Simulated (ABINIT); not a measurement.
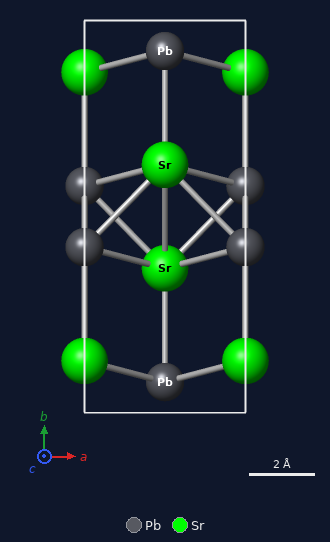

**Figure 1.** The structure as given in the input (ball-and-stick view of the cell 2 times as large as that of the calculation, set on its symmetry axes, along the c axis). An atom can appear more than once, as a periodic image.

# Run report: SrPb, positron calculation (part 1 of 2)

System: SrPb (4 atoms in the cell).
Method: Kohn-Sham DFT of a periodic cell, LDA, JTH PAW LDA v2.0, no spin polarisation (ABINIT 10.8.3).

The structure derives from an entry of the Crystallography Open Database.

**Input**
```
# Datasets
ndtset 2

# Pseudopotentials
pp_dirpath "./"
pseudos "Pb.LDA_PW-JTH.xml, Sr.LDA_PW-JTH.xml"

# Structure
acell 6.6097130044 6.6097130044 4.648 Angstrom
rprim
     0.3795928807    -0.9251536331     0.0000000000
     0.3795928807     0.9251536331     0.0000000000
     0.0000000000     0.0000000000     1.0000000000
ntypat 2
znucl 82 38
natom 4
typat 1 1 2 2
chkprim 0
chksymtnons 0
tolsym 1.0e-6
xred
   0.4220000000   0.5780000000            1/4
   0.5780000000   0.4220000000            3/4
   0.1320000000   0.8680000000            1/4
   0.8680000000   0.1320000000            3/4

# Plane-wave basis
ecut 19.0
pawecutdg 38.0

# Exchange and correlation
ixc 7

# SCF cycle
nstep 80

# Output
iomode 3
prteig 0
prtebands 0
prtwf 0

# Dataset 1: electrons
kptopt1 1
ngkpt1 4 4 4
nshiftk1 1
shiftk1 0.0 0.0 0.0
nband1 29
occopt1 3
tsmear1 0.2 eV
tolvrs1 1.0e-10
prtden1 1

# Dataset 2: positron in the electrons' density
positron2 1
ixcpositron2 11
getden2 1
kptopt2 0
nkpt2 1
kpt2 0.0 0.0 0.0
nband2 1
occopt2 2
occ2 1.0
posocc2 1.0
toldfe2 1.0e-7
nline2 10
nnsclo2 2
optforces2 0
optstress2 0
prtden2 0
```

Launch command:
```bash
abinit run.abi > log 2>&1
```

**What the program printed**
```
.Version 10.8.3 of ABINIT
 DATASET    1 : space group Cm c m (# 63); Bravais oC (1-face-center ortho.)
================================================================================
 Values of the parameters that define the memory need for DATASET  1.
     intxc =       0    ionmov =       0      iscf =      17    lmnmax =      18
     lnmax =       6     mgfft =      50  mpssoang =       3    mqgrid =    3001
     natom =       4  nloc_mem =       2    nspden =       1   nspinor =       1
    nsppol =       1      nsym =       8    n1xccc =       1    ntypat =       2
    occopt =       3   xclevel =       1
       mpw =        3823          nfft =       90000          nkpt =          21
 PAW method is used; the additional fine FFT grid is defined by:
   mgfftf=        72    nfftf =    259200
================================================================================
================================================================================

 DATASET    2 : space group Cm c m (# 63); Bravais oC (1-face-center ortho.)
================================================================================
 Values of the parameters that define the memory need for DATASET  2.
     intxc =       0    ionmov =       0      iscf =      17    lmnmax =      18
     lnmax =       6     mgfft =      50  mpssoang =       3    mqgrid =    3001
     natom =       4  nloc_mem =       2    nspden =       1   nspinor =       1
    nsppol =       1      nsym =       8    n1xccc =       1    ntypat =       2
    occopt =       2   xclevel =       1
       mpw =        1904          nfft =       90000          nkpt =           1
 PAW method is used; the additional fine FFT grid is defined by:
   mgfftf=        72    nfftf =    259200
================================================================================
================================================================================

--------------------------------------------------------------------------------
------------- Echo of variables that govern the present computation ------------
--------------------------------------------------------------------------------
 -outvars: echo values of preprocessed input variables --------
            acell      1.2490547349E+01  1.2490547349E+01  8.7834470332E+00 Bohr
              amu      2.07200000E+02  8.76200000E+01
          chkprim           0
      chksymtnons           0
             ecut      1.90000000E+01 Hartree
           getden1          0
           getden2          1
              ixc           7
      ixcpositron1          1
      ixcpositron2         11
           jdtset        1    2
           kptopt1          1
           kptopt2          0
         kptrlatt        4    0    0      0    4    0      0    0    4
          kptrlen1     3.51337881E+01
          kptrlen2     3.00000000E+01
            natom           4
            nband1         29
            nband2          1
           ndtset           2
            ngfft          50      50      36
          ngfftdg          72      72      50
             nkpt1         21
             nkpt2          1
            nline1          4
            nline2         10
           nnsclo1          0
           nnsclo2          2
            nstep          80
             nsym           8
           ntypat           2
           occopt1          3
           occopt2          2
        optforces1          2
        optforces2          0
        optstress1          1
        optstress2          0
        pawecutdg      3.80000000E+01 Hartree
         positron1          0
         positron2          1
           prtden1          1
           prtden2          0
        prtebands           0
           prteig           0
            prtwf           0
            rprim      3.7959288070E-01 -9.2515363310E-01  0.0000000000E+00
                       3.7959288070E-01  9.2515363310E-01  0.0000000000E+00
                       0.0000000000E+00  0.0000000000E+00  1.0000000000E+00
           shiftk1     0.00000000E+00  0.00000000E+00  0.00000000E+00
           shiftk2     5.00000000E-01  5.00000000E-01  5.00000000E-01
          spgroup          63
           toldfe1     0.00000000E+00 Hartree
           toldfe2     1.00000000E-07 Hartree
           tolsym      1.00000000E-06
           tolvrs1     1.00000000E-10
           tolvrs2     0.00000000E+00
           tsmear1     7.34986444E-03 Hartree
           tsmear2     1.00000000E-02 Hartree
            typat      1  1  2  2
           useylm           1
           xangst      2.5089999999E+00  9.5393999996E-01  1.1620000000E+00
                       2.5089999999E+00 -9.5393999996E-01  3.4860000000E+00
                       2.5089999999E+00  4.5006399998E+00  1.1620000000E+00
                       2.5089999999E+00 -4.5006399998E+00  3.4860000000E+00
            xcart      4.7413228498E+00  1.8026853405E+00  2.1958617583E+00
                       4.7413228498E+00 -1.8026853405E+00  6.5875852749E+00
                       4.7413228498E+00  8.5049769910E+00  2.1958617583E+00
                       4.7413228498E+00 -8.5049769910E+00  6.5875852749E+00
             xred      4.2200000000E-01  5.7800000000E-01  2.5000000000E-01
                       5.7800000000E-01  4.2200000000E-01  7.5000000000E-01
                       1.3200000000E-01  8.6800000000E-01  2.5000000000E-01
                       8.6800000000E-01  1.3200000000E-01  7.5000000000E-01
            znucl       82.00000   38.00000

================================================================================

 chkinp: Checking input parameters for consistency, jdtset=   1.

 chkinp: Checking input parameters for consistency, jdtset=   2.

================================================================================
== DATASET  1 ==================================================================

--- !DatasetInfo
iteration_state: {dtset: 1, }
dimensions: {natom: 4, nkpt: 21, mband: 29, nsppol: 1, nspinor: 1, nspden: 1, mpw: 3823, }
cutoff_energies: {ecut:  19.0, pawecutdg:  38.0, }
electrons: {nelect:   4.80000000E+01, charge:   0.00000000E+00, occopt:   3.00000000E+00, tsmear:   7.34986444E-03, }
meta: {optdriver: 0, ionmov: 0, optcell: 0, iscf: 17, paral_kgb: 0, }
...

 Exchange-correlation functional for the present dataset will be:
  LDA: Perdew-Wang 92 LSD fit to Ceperley-Alder data - ixc=7
  J.P.Perdew and Y.Wang, PRB 45, 13244 (1992)

 Real(R)+Recip(G) space primitive vectors, cartesian coordinates (Bohr,Bohr^-1):
 R(1)=  4.7413228-11.5556753  0.0000000  G(1)=  0.1054558 -0.0432688  0.0000000
 R(2)=  4.7413228 11.5556753  0.0000000  G(2)=  0.1054558  0.0432688  0.0000000
 R(3)=  0.0000000  0.0000000  8.7834470  G(3)=  0.0000000  0.0000000  0.1138505
 Unit cell volume ucvol=  9.6247585E+02 bohr^3
 Angles (23,13,12)=  9.00000000E+01  9.00000000E+01  1.35383066E+02 degrees

 Coarse grid specifications (used for wave-functions):

 getcut: wavevector=  0.0000  0.0000  0.0000  ngfft=  50  50  36
         ecut(hartree)=     19.000   => boxcut(ratio)=   2.04022

 Fine grid specifications (used for densities):

 getcut: wavevector=  0.0000  0.0000  0.0000  ngfft=  72  72  50
         ecut(hartree)=     38.000   => boxcut(ratio)=   2.05139

--- Pseudopotential description ------------------------------------------------
- pspini: atom type   1  psp file is ./Pb.LDA_PW-JTH.xml
 Pseudopotential format is: paw10
 basis_size (lnmax)=  6 (lmn_size= 18), orbitals=   0   0   1   1   2   2
 Spheres core radius: rc_sph= 2.40264019
 Shapefunction is BESSEL type: shapef(r,l)=aa(1,l)*jl(q(1,l)*r)+aa(2,l)*jl(q(2,l)*r)
 Radius for shape functions =  2.00872932
 Compensation charge density is not taken into account in XC energy/potential

- pspini: atom type   2  psp file is ./Sr.LDA_PW-JTH.xml
 Pseudopotential format is: paw10
 basis_size (lnmax)=  6 (lmn_size= 18), orbitals=   0   0   1   1   2   2
 Spheres core radius: rc_sph= 2.20669967
 Shapefunction is SIN type: shapef(r)=[sin(pi*r/rshp)/(pi*r/rshp)]**2
 Radius for shape functions =  1.70850426
 Compensation charge density is not taken into account in XC energy/potential

   4.36881391E+03                                ecore*ucvol(ha*bohr**3)
--------------------------------------------------------------------------------

================================================================================

--- !BeginCycle
iteration_state: {dtset: 1, }
solver: {iscf: 17, nstep: 80, nline: 4, wfoptalg: 10, }
tolerances: {tolvrs: 1.00E-10, }
...

     iter   Etot(hartree)      deltaE(h)  residm     nres2
 ETOT  1  -182.71663729071    -1.827E+02 2.551E+00 1.338E+01
 ETOT  2  -185.25847145132    -2.542E+00 1.742E-01 1.045E+01
 ETOT  3  -185.24017760432     1.829E-02 8.224E-02 3.689E+00
 ETOT  4  -185.22604941866     1.413E-02 3.328E-02 2.829E-01
 ETOT  5  -185.22467024827     1.379E-03 1.763E-02 2.831E-02
 ETOT  6  -185.22467522995    -4.982E-06 1.050E-02 6.378E-04
 ETOT  7  -185.22467943542    -4.205E-06 7.325E-03 7.233E-04
 ETOT  8  -185.22467716835     2.267E-06 4.760E-03 9.249E-06
 ETOT  9  -185.22467731443    -1.461E-07 4.526E-03 2.369E-06
 ETOT 10  -185.22467731425     1.779E-10 5.203E-03 3.781E-07
 ETOT 11  -185.22467731515    -9.043E-10 3.696E-03 3.840E-08
 ETOT 12  -185.22467731609    -9.420E-10 4.169E-03 3.127E-09
 ETOT 13  -185.22467731664    -5.509E-10 2.006E-03 4.980E-10
 ETOT 14  -185.22467731701    -3.670E-10 2.968E-03 3.274E-11

 At SCF step   14       nres2   =  3.27E-11 < tolvrs=  1.00E-10 =>converged.

 Cartesian components of stress tensor (hartree/bohr^3)
  sigma(1 1)=  7.48250295E-05  sigma(3 2)=  0.00000000E+00
  sigma(2 2)=  5.15551250E-05  sigma(3 1)=  0.00000000E+00
  sigma(3 3)=  1.50919469E-05  sigma(2 1)=  0.00000000E+00

--- !ResultsGS
iteration_state: {dtset: 1, }
comment   : Summary of ground state results
lattice_vectors:
- [  4.7413228, -11.5556753,   0.0000000, ]
- [  4.7413228,  11.5556753,   0.0000000, ]
- [  0.0000000,   0.0000000,   8.7834470, ]
lattice_lengths: [  12.49055,   12.49055,    8.78345, ]
lattice_angles: [ 90.000,  90.000, 135.383, ] # degrees, (23, 13, 12)
lattice_volume:   9.6247585E+02
convergence: {deltae: -3.670E-10, res2:  3.274E-11, residm:  2.968E-03, diffor: null, }
etotal    :  -1.85224677E+02
entropy   :   0.00000000E+00
fermie    :   2.04841550E-01
cartesian_stress_tensor: # hartree/bohr^3
- [  7.48250295E-05,   0.00000000E+00,   0.00000000E+00, ]
- [  0.00000000E+00,   5.15551250E-05,   0.00000000E+00, ]
- [  0.00000000E+00,   0.00000000E+00,   1.50919469E-05, ]
pressure_GPa:  -1.3874E+00
xred      :
- [  4.2200E-01,   5.7800E-01,   2.5000E-01, Pb]
- [  5.7800E-01,   4.2200E-01,   7.5000E-01, Pb]
- [  1.3200E-01,   8.6800E-01,   2.5000E-01, Sr]
- [  8.6800E-01,   1.3200E-01,   7.5000E-01, Sr]
cartesian_forces: # hartree/bohr
- [ -1.05532441E-18,   9.49514072E-03,   1.34718335E-31, ]
- [  9.19709287E-19,  -9.49514072E-03,  -4.49061116E-32, ]
- [  6.82222071E-20,  -2.36199206E-03,   4.93967227E-31, ]
- [  6.73929146E-20,   2.36199206E-03,  -5.83779451E-31, ]
force_length_stats: {min:   2.36199206E-03, max:   9.49514072E-03, mean:   5.92856639E-03, }
...

 Integrated electronic density in atomic spheres:
 ------------------------------------------------
 Atom  Sphere_radius  Integrated_density
    1        2.40264         11.49637172
    2        2.40264         11.49637172
    3        2.20670          7.27518515
    4        2.20670          7.27518515

================================================================================

 ----iterations are completed or convergence reached----

 Mean square residual over all n,k,spin=   88.460E-07; max=  29.682E-04
 reduced coordinates (array xred) for    4 atoms
       0.422000000000      0.578000000000      0.250000000000
       0.578000000000      0.422000000000      0.750000000000
       0.132000000000      0.868000000000      0.250000000000
       0.868000000000      0.132000000000      0.750000000000
 rms dE/dt=  6.5279E-02; max dE/dt=  1.0972E-01; dE/dt below (all hartree)
    1       0.109722762712     -0.109722762712      0.000000000000
    2      -0.109722762712      0.109722762712      0.000000000000
    3      -0.027294413211      0.027294413211     -0.000000000000
    4       0.027294413211     -0.027294413211      0.000000000000

 cartesian coordinates (angstrom) at end:
    1      2.50899999994045     0.95393999996396     1.16200000000000
    2      2.50899999994045    -0.95393999996396     3.48600000000000
    3      2.50899999994045     4.50063999982997     1.16200000000000
    4      2.50899999994045    -4.50063999982997     3.48600000000000
```

Cost: the ABINIT run behind this (4 atoms in its input) took 2 min of wall time on one thread of Arm Neoverse V1. The host was shared with other jobs, which can slow a run.
